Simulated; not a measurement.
# Mg_Ca in CaO (Fm-3m), charge 0

Aim: the structure, spin and electronic states of Mg_Ca in CaO (Fm-3m) with charge 0. The model is a cell of 64 host atoms with 1 Ca taken out and 1 Mg put in.

Main program and level: unnamed code; plane-wave PAW DFT, PBE; relaxation and single points of a defect supercell.

### 1. The structure

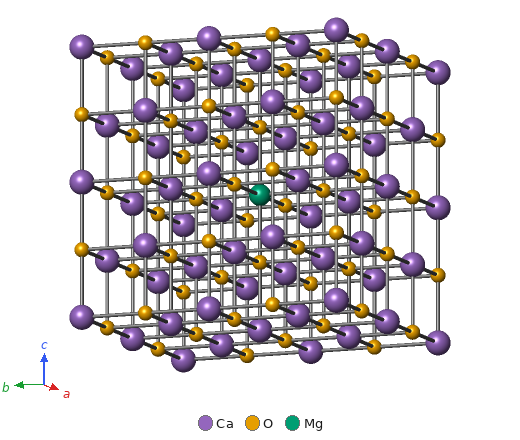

The cell as given, from a free direction (calcium purple, oxygen orange, magnesium teal). Some periodic images of atoms are drawn too.

The cell holds 64 atoms: 31 Ca, 32 O and 1 Mg. Cell: a = 9.660 Å, b = 9.660 Å, c = 9.660 Å, α = 90.0°, β = 90.0°, γ = 90.0°. It derives from CaO (space group Fm-3m). Nearest the centre at fractional (0.500, 0.500, 0.500): Mg57 at 0.00 Å, O31 at 2.42 Å, O61 at 2.42 Å, O53 at 2.42 Å, O63 at 2.42 Å, O62 at 2.42 Å, O46 at 2.42 Å, Ca12 at 3.42 Å.

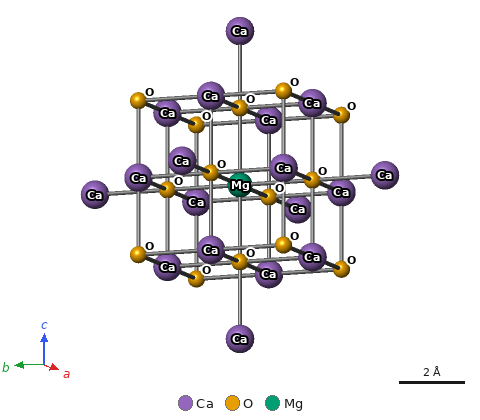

The atoms within 5 Å of the centre.

Structure file:

```xyz
64
Lattice="9.6604 0.0000 0.0000 0.0000 9.6604 0.0000 0.0000 0.0000 9.6604" Properties=species:S:1:pos:R:3 pbc="T T T"
Ca    0.0000    0.0000    0.0000
Ca    0.0000    2.4151    2.4151
Ca    2.4151    0.0000    2.4151
Ca    2.4151    2.4151    0.0000
O     0.0000    0.0000    2.4151
O     0.0000    2.4151    0.0000
O     2.4151    0.0000    0.0000
O     2.4151    2.4151    2.4151
Ca    0.0000    0.0000    4.8302
Ca    0.0000    2.4151    7.2453
Ca    2.4151    0.0000    7.2453
Ca    2.4151    2.4151    4.8302
O     0.0000    0.0000    7.2453
O     0.0000    2.4151    4.8302
O     2.4151    0.0000    4.8302
O     2.4151    2.4151    7.2453
Ca    0.0000    4.8302    0.0000
Ca    0.0000    7.2453    2.4151
Ca    2.4151    4.8302    2.4151
Ca    2.4151    7.2453    0.0000
O     0.0000    4.8302    2.4151
O     0.0000    7.2453    0.0000
O     2.4151    4.8302    0.0000
O     2.4151    7.2453    2.4151
Ca    0.0000    4.8302    4.8302
Ca    0.0000    7.2453    7.2453
Ca    2.4151    4.8302    7.2453
Ca    2.4151    7.2453    4.8302
O     0.0000    4.8302    7.2453
O     0.0000    7.2453    4.8302
O     2.4151    4.8302    4.8302
O     2.4151    7.2453    7.2453
Ca    4.8302    0.0000    0.0000
Ca    4.8302    2.4151    2.4151
Ca    7.2453    0.0000    2.4151
Ca    7.2453    2.4151    0.0000
O     4.8302    0.0000    2.4151
O     4.8302    2.4151    0.0000
O     7.2453    0.0000    0.0000
O     7.2453    2.4151    2.4151
Ca    4.8302    0.0000    4.8302
Ca    4.8302    2.4151    7.2453
Ca    7.2453    0.0000    7.2453
Ca    7.2453    2.4151    4.8302
O     4.8302    0.0000    7.2453
O     4.8302    2.4151    4.8302
O     7.2453    0.0000    4.8302
O     7.2453    2.4151    7.2453
Ca    4.8302    4.8302    0.0000
Ca    4.8302    7.2453    2.4151
Ca    7.2453    4.8302    2.4151
Ca    7.2453    7.2453    0.0000
O     4.8302    4.8302    2.4151
O     4.8302    7.2453    0.0000
O     7.2453    4.8302    0.0000
O     7.2453    7.2453    2.4151
Mg    4.8302    4.8302    4.8302
Ca    4.8302    7.2453    7.2453
Ca    7.2453    4.8302    7.2453
Ca    7.2453    7.2453    4.8302
O     4.8302    4.8302    7.2453
O     4.8302    7.2453    4.8302
O     7.2453    4.8302    4.8302
O     7.2453    7.2453    7.2453
```

Screening for the image-charge correction: ε∞ = 3.79, ε0 = 16.74, from a response run on this crystal (DFPT, PBE) at that run's own cell.

The cell's shortest repeat is 9.7 Å.

### 2. Geometry, PBE

Each atom starts 0.03 Å or so off its site in a random direction: a symmetric start keeps its symmetry, and would miss off-centre moves and Jahn–Teller distortions. Forces are taken at the zone centre alone.

File q0.relax_smeared/input.yaml:

```yaml
crystal:
  lattice:
    - [4.83021057, 0.0, 0.0]
    - [0.0, 4.83021057, 0.0]
    - [0.0, 0.0, 4.83021057]
  atoms:
    - { symbol: Ca, position: [0.0, 0.0, 0.0] }
    - { symbol: Ca, position: [0.0, 0.5, 0.5] }
    - { symbol: Ca, position: [0.5, 0.0, 0.5] }
    - { symbol: Ca, position: [0.5, 0.5, 0.0] }
    - { symbol: O, position: [0.0, 0.0, 0.5] }
    - { symbol: O, position: [0.0, 0.5, 0.0] }
    - { symbol: O, position: [0.5, 0.0, 0.0] }
    - { symbol: O, position: [0.5, 0.5, 0.5] }
  supercell: [2, 2, 2]
  defects: [{ substitution: { at: 56, symbol: Mg } }]
basis:
  ecutwfc: 420
  xc_grid: 2
hamiltonian:
  xc: pbe
  pseudopotentials: { kind: paw, paw: { folder: soft_1 } }
kpoints:
  mp_grid: { grid: [1, 1, 1] }
scf:
  occupations: { method: fermi_dirac, width: 0.01 }
  max_iter: 80
output:
  forces: true
  charged_corrections: { epsilon: 3.79, static_epsilon: 16.74 }
relax:
  f_tol: 0.008
  max_steps: 80
  random_displacement: { amplitude: 0.03, seed: 5 }
checkpoint:
  write: "../q0.relax_smeared.run"
  compress: false
  write_wavefunctions: true
  write_every: 100000
```

Command:

```sh
dft run input.yaml --threads 4 --pin off --max-ram 7536MiB --backend cpu --events-out ev --progress --plain --runs-dir out
```

Numbers of over 12 decimals in the logs are rounded to 6 here.

Output:

```text
[... repeated set-up lines and file paths are left out, and long positions are rounded to six places ...]
Engine: dft, aarch64-unknown-linux-gnu
Pseudopotentials: kind: paw
Pseudopotential: Ca, paw, valence charge 10, recommended cutoff 420 eV (normal), soft_1/Ca.paw
Pseudopotential: O, paw, valence charge 6, recommended cutoff 420 eV (normal), soft_1/O.paw
Pseudopotential: Mg, paw, valence charge 10, recommended cutoff 420 eV (normal), soft_1/Mg.paw
Functional definition: PBE
  parameter kappa = 0.804
  parameter beta = 0.066725
  exchange = pbe_x(kappa = kappa, mu = beta*pi^2/3)
  correlation = pbe_c(beta = beta)
Crystal: 64 atoms, lattice volume = 901.547 Å³
Basis set: ecut = 420 eV, 17557 PW (Γ), exchange–correlation on 144×144×144 points (8 copies of the dense FFT grid, shifted against one another)
Bands: 320, of which v1, the nominal top of the filled ones, is band 256 counted from 1 (255 counted from 0)
Symmetry: 1 space group operations
k-points: 1
Non-local potential: Ca, projectors of the file, l = 0: 3, l = 1: 2, l = 2: 2
Non-local potential: O, projectors of the file, l = 0: 2, l = 1: 2, l = 2: 1
Non-local potential: Mg, projectors of the file, l = 0: 3, l = 1: 2, l = 2: 1
PAW form: soft (Blöchl's): semilocal exchange-correlation on the pseudo side does not see the compensation charge
PAW one-centre angular grid: Ca, 110 points (default); XC on 64 Gauss nodes
PAW one-centre angular grid: O, 110 points (default); XC on 64 Gauss nodes
PAW one-centre angular grid: Mg, 110 points (default); XC on 64 Gauss nodes
Initial density: superposition of atomic densities (chi_scale 0.1, normalization cell, long waves kept (reshape's long-wave potential 0.10 eV rms))
Initial wavefunctions: pseudopotential atomic-orbital guess
Functional: x = pbe(κ = 0.804, μ = 0.219515), c = pbe(β = 0.066725)
SCF iter   1: F=—  HF=-76529.334083 eV  |F-HF|=—  |Δ(HF+E_count)|=         —  Δρ=9.82e-2  dr2=8.37e1  ethr=3.10e-3  ⟨swp⟩=10.0  Hψ=1799  notcnv=0  defer=18
preconditioner: auto → Resta (q_TF=auto, 2.483 Å⁻¹)  ε∞=3.5  [insulator: Δε(μ)=1.788 eV  Ē_g=16.565 eV  σ=0.010 eV  W_gap=1.00  n_scr=250 (ndim 8)  ℏωp=26.0 eV  f_vac=0.000  D(μ)=0.00/eV (n_scr^D=0)  ε∞_Penn≈3.5]
SCF iter   2: F=—  HF=-76512.228627 eV  |F-HF|=—  |Δ(HF+E_count)|=    1.71e1  Δρ=4.46e-2  dr2=1.83e1  ethr=3.10e-3  ⟨swp⟩=3.0  Hψ=707  notcnv=0  defer=60
SCF iter   3: F=—  HF=-76509.749542 eV  |F-HF|=—  |Δ(HF+E_count)|=    2.48e0  Δρ=1.81e-2  dr2=3.47e0  ethr=3.10e-3  ⟨swp⟩=2.0  Hψ=468  notcnv=0  defer=60
SCF iter   4: F=—  HF=-76510.028675 eV  |F-HF|=—  |Δ(HF+E_count)|=   2.79e-1  Δρ=4.99e-3  dr2=2.25e-1  ethr=6.78e-4  ⟨swp⟩=4.0  Hψ=518  notcnv=0  defer=60
SCF iter   5: F=—  HF=-76510.166984 eV  |F-HF|=—  |Δ(HF+E_count)|=   1.38e-1  Δρ=1.55e-3  dr2=1.92e-2  ethr=4.39e-5  ⟨swp⟩=5.0  Hψ=626  notcnv=0  defer=60
SCF iter   6: F=—  HF=-76510.170733 eV  |F-HF|=—  |Δ(HF+E_count)|=   3.75e-3  Δρ=8.28e-4  dr2=4.90e-3  ethr=3.75e-6  ⟨swp⟩=4.0  Hψ=394  notcnv=0  defer=60
SCF iter   7: F=—  HF=-76510.171780 eV  |F-HF|=—  |Δ(HF+E_count)|=   1.05e-3  Δρ=1.63e-4  dr2=1.57e-4  ethr=9.57e-7  ⟨swp⟩=2.0  Hψ=392  notcnv=0  defer=60
SCF iter   8: F=—  HF=-76510.173571 eV  |F-HF|=—  |Δ(HF+E_count)|=   1.79e-3  Δρ=5.46e-5  dr2=1.85e-5  ethr=3.07e-8  ⟨swp⟩=2.0  Hψ=576  notcnv=0  defer=60
SCF iter   9: F=—  HF=-76510.173587 eV  |F-HF|=—  |Δ(HF+E_count)|=   1.58e-5  Δρ=2.83e-5  dr2=5.39e-6  ethr=3.61e-9  ⟨swp⟩=3.0  Hψ=389  notcnv=0  defer=60
SCF iter  10: F=-76510.173587 eV  HF=-76510.173587 eV  |F-HF|=3.43e-7  |Δ(HF+E_count)|=   2.29e-7  Δρ=5.95e-6  dr2=1.60e-7  ethr=3.13e-10  ⟨swp⟩=4.0  Hψ=873  notcnv=0
SCF 1 converged in 10 iterations: F = -76510.173587 eV  dr2 = 1.60e-7
  greatest PAW one-centre occupation: 1.000 electrons in one spin orbital (limit 2), on the Mg atom at site 56 (counted from 0), in its partial waves of l = 0
relax step   1: F+E_penalty+E_count = -76510.17358750 eV  Δ(F+E_penalty+E_count) = +0.000e0 eV  max|allowed force component| = 6.397e-1 eV/Å  Δτ_max = 0.0000 Å  (10 SCF iters, dr2 threshold 1.60e-6 eV, accepted)
[... the SCF cycles and remarks between the steps are left out from here to the last step ...]
relax step   2: F+E_penalty+E_count = -76510.15861104 eV  Δ(F+E_penalty+E_count) = +1.498e-2 eV  max|allowed force component| = 5.161e-1 eV/Å  Δτ_max = 0.1075 Å  (7 SCF iters, dr2 threshold 2.56e-5 eV, rejected (line search))
relax step   3: F+E_penalty+E_count = -76510.43921040 eV  Δ(F+E_penalty+E_count) = -2.656e-1 eV  max|allowed force component| = 2.983e-1 eV/Å  Δτ_max = 0.0524 Å  (8 SCF iters, dr2 threshold 1.00e-7 eV, accepted)
relax step   4: F+E_penalty+E_count = -76510.52633086 eV  Δ(F+E_penalty+E_count) = -8.712e-2 eV  max|allowed force component| = 1.557e-2 eV/Å  Δτ_max = 0.0638 Å  (7 SCF iters, dr2 threshold 5.56e-6 eV, accepted)
SCF iter   1: F=—  HF=-76510.525515 eV  |F-HF|=—  |Δ(HF+E_count)|=         —  Δρ=3.06e-4  dr2=7.35e-4  ethr=1.30e-6  ⟨swp⟩=5.0  Hψ=855  notcnv=0  defer=60
SCF iter   2: F=—  HF=-76510.525400 eV  |F-HF|=—  |Δ(HF+E_count)|=   1.14e-4  Δρ=1.60e-4  dr2=1.87e-4  ethr=1.44e-7  ⟨swp⟩=2.0  Hψ=592  notcnv=0  defer=60
SCF iter   3: F=—  HF=-76510.525441 eV  |F-HF|=—  |Δ(HF+E_count)|=   4.11e-5  Δρ=7.88e-5  dr2=4.81e-5  ethr=3.65e-8  ⟨swp⟩=2.0  Hψ=515  notcnv=0  defer=60
SCF iter   4: F=—  HF=-76510.526691 eV  |F-HF|=—  |Δ(HF+E_count)|=   1.25e-3  Δρ=2.70e-5  dr2=3.89e-6  ethr=9.39e-9  ⟨swp⟩=2.0  Hψ=516  notcnv=0  defer=60
SCF iter   5: F=—  HF=-76510.526693 eV  |F-HF|=—  |Δ(HF+E_count)|=   1.26e-6  Δρ=1.24e-5  dr2=9.53e-7  ethr=7.59e-10  ⟨swp⟩=2.0  Hψ=515  notcnv=0  defer=60
SCF iter   6: F=—  HF=-76510.526693 eV  |F-HF|=—  |Δ(HF+E_count)|=   1.57e-7  Δρ=4.67e-6  dr2=8.46e-8  ethr=1.86e-10  ⟨swp⟩=2.0  Hψ=387  notcnv=0  defer=60
SCF iter   7: F=-76510.526693 eV  HF=-76510.526693 eV  |F-HF|=7.49e-9  |Δ(HF+E_count)|=   1.23e-7  Δρ=1.00e-6  dr2=5.39e-9  ethr=1.25e-11  ⟨swp⟩=4.0  Hψ=837  notcnv=0
SCF 5 converged in 7 iterations: F = -76510.526693 eV  dr2 = 5.39e-9
relax step   5: F+E_penalty+E_count = -76510.52669297 eV  Δ(F+E_penalty+E_count) = -3.621e-4 eV  max|allowed force component| = 2.077e-3 eV/Å  Δτ_max = 0.0101 Å  (7 SCF iters, accepted)
NSCF: frozen V_eff on 1 k-points
the band table was solved once a step of the walk had ended and its energy, with any forces and stress, was formed, with the checks that follow a solve (1365 applications of the Hamiltonian). They found nothing against the state; [...]
SCF converged after 7 iterations
Free energy (F): -76510.526693 eV
Harris-Foulkes:  -76510.526693 eV  (|F-HF|=7.49e-9)
Internal energy: -76510.526693 eV  (E = F + TS)
E sigma→0 (E₀):  -76510.526693 eV
Fermi energy:    9.308288 eV
--- Per-component energies (eV) ---
  E_band       = -3574.809329
  E_kinetic    = 13412.055466
  E_local      = -29876.001776  (includes V_loc(G=0)·N_el)
  E_nonlocal   = 4662.341137
  E_hartree    = 9922.957714
  E_xc         = -6347.228991
  E_vxc        = -7965.313451  (∫ρ·V_xc dr)
  E_paw        = -32323.930992  (= ΣΔE_a)
  E_vpaw       = -3653.828528  (= ΣTr[D̂ρ^β])
  E_aug_tail   = 0.023975  (compensation charges beyond the density's cutoff)
  E_ewald      = -35960.743226
  E_smearing   = -0.000000  (= −TS)
  E_closure    = -0.000000  (closes the sum)
  Σ components = -76510.526693   (vs F -76510.526693, Δ=0.00e0)
--- Forces (eV/Å), atoms counted from 1 ---
  atom   1  Ca     0.00020728    -0.00006076    -0.00028451
  atom   2  Ca     0.00025935     0.00029518     0.00050279
  [... 9 atoms left out ...]
  atom  12  Ca     0.00062301     0.00067295    -0.00001358
  [... 6 atoms left out ...]
  atom  19  Ca     0.00044656    -0.00014546     0.00055864
  [... 11 atoms left out ...]
  atom  31  O     -0.00165773    -0.00015278     0.00017473
  [... 2 atoms left out ...]
  atom  34  Ca    -0.00009342     0.00041513     0.00074622
  [... 11 atoms left out ...]
  atom  46  O     -0.00018204    -0.00111836    -0.00020145
  [... 6 atoms left out ...]
  atom  53  O     -0.00040567    -0.00009626    -0.00062666
  [... 3 atoms left out ...]
  atom  57  Mg     0.00016617    -0.00009514    -0.00085038
  [... 3 atoms left out ...]
  atom  61  O      0.00003264    -0.00020573     0.00207302
  atom  62  O     -0.00016702     0.00142692     0.00018893
  atom  63  O      0.00132675    -0.00008356     0.00006016
  [... 1 atom left out ...]
  max |Σ_I F_I| component: 2.32e-4 eV/Å
--- Band table (eV) ---
  k-point 0: bands = ["-66.0391", "-32.7930", "-32.7930", "-32.7930", [... 312 left out ...] "15.1109", "15.1582", "15.1583", "15.1583"]
--- Relaxed structure (5 steps of the walk, 4 accepted, 0 SCFs on fresh bases) ---
  F+E_penalty+E_count = -76510.52669297 eV   max|allowed force component| = 2.077e-3 eV/Å
  atoms:
    - { symbol: Ca, position: [0.000108, 2.4985397784613834e-5, -0.000306] }
    - { symbol: Ca, position: [0.000108, 0.250336, 0.249993] }
    [... 9 atoms left out ...]
    - { symbol: Ca, position: [0.252512, 0.252422, 0.499690] }
    [... 6 atoms left out ...]
    - { symbol: Ca, position: [0.252520, 0.500027, 0.252091] }
    [... 11 atoms left out ...]
    - { symbol: O, position: [0.260055, 0.500027, 0.499678] }
    [... 2 atoms left out ...]
    - { symbol: Ca, position: [0.500111, 0.252433, 0.252092] }
    [... 11 atoms left out ...]
    - { symbol: O, position: [0.500116, 0.259921, 0.499687] }
    [... 6 atoms left out ...]
    - { symbol: O, position: [0.500119, 0.500025, 0.259506] }
    [... 3 atoms left out ...]
    - { symbol: Mg, position: [0.500093, 0.500042, 0.499802] }
    [... 3 atoms left out ...]
    - { symbol: O, position: [0.500112, 0.500027, 0.739681] }
    - { symbol: O, position: [0.500117, 0.740098, 0.499683] }
    - { symbol: O, position: [0.740209, 0.500024, 0.499684] }
    [... 1 atom left out ...]
```

Elapsed: 33 s, on 4 threads of Arm Neoverse V2, shared host; peak memory 1.2 GiB; 2 min of CPU time.

The steps of the relaxation:

```csv
step,energy less that of the first step (eV),largest force component (eV/Å)
1,0.0000,0.6397
2,0.0150,0.5161
3,-0.2656,0.2983
4,-0.3527,0.0156
5,-0.3531,0.0021
```

Relaxation step 2 was tried and not accepted.

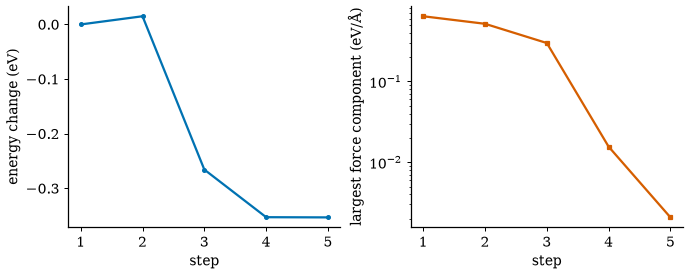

Energy and largest force along the relaxation.

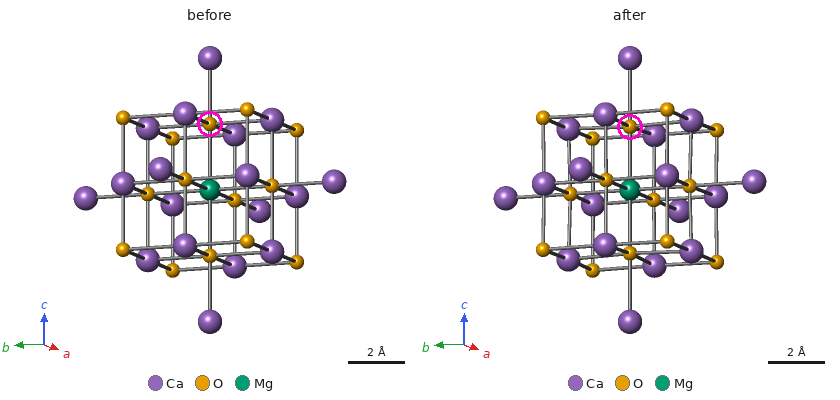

Before and after: the atoms that start within 5 Å of the centre. O61, which moves most, is ringed if it is among them.

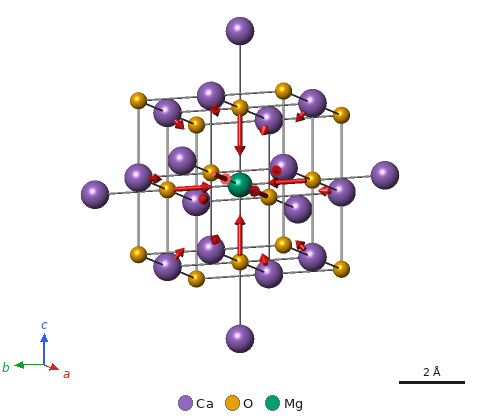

Displacements in the relaxation from the typed sites near the centre, exaggerated, the mean shift taken out; the longest in the cell stands for 0.10 Å.

The atoms that moved most (Å, from the sites as typed, ahead of the random displacement, the mean shift of all atoms taken out):

```csv
atom,dx,dy,dz,length
O61,0.000,0.000,-0.097,0.097
O31,0.096,0.000,0.000,0.096
O62,0.000,-0.096,0.000,0.096
O63,-0.096,0.000,0.000,0.096
O46,0.000,0.096,0.000,0.096
O53,0.000,0.000,0.095,0.095
Ca51,-0.023,0.000,0.023,0.033
Ca50,0.000,-0.023,0.023,0.033
```

The largest force component ends at 0.0021 eV/Å, within the tolerance of 0.008 eV/Å. The energy fell by 0.35 eV, counted from the randomly displaced start.

Neighbours of Mg57 at the end:

```csv
atom,distance (Å)
O61,2.317
O31,2.319
O62,2.319
O63,2.320
O46,2.320
O53,2.321
Ca27,3.382
Ca58,3.382
Ca59,3.382
Ca42,3.382
Ca28,3.382
Ca12,3.383
Ca60,3.383
Ca44,3.383
Ca50,3.383
Ca19,3.383
```

(Part 1 of 2 ends here.)

[Logs are printed without paths, hosts, clocks, repeated set-up lines and the standing remarks that a program may print on its own settings, such as how far it seeks lower states.]

[Hosts, paths, dates, database ids (printed as entryN), source tags and the programs' standing remarks are cut or masked in the printed files.]

[A defect's name tells the site on which it was built; relaxed atoms can leave that site.]

[For some hosts the program warned that the k-mesh of the response run may be too coarse for force constants and the static dielectric constant; such warnings are not shown here.]
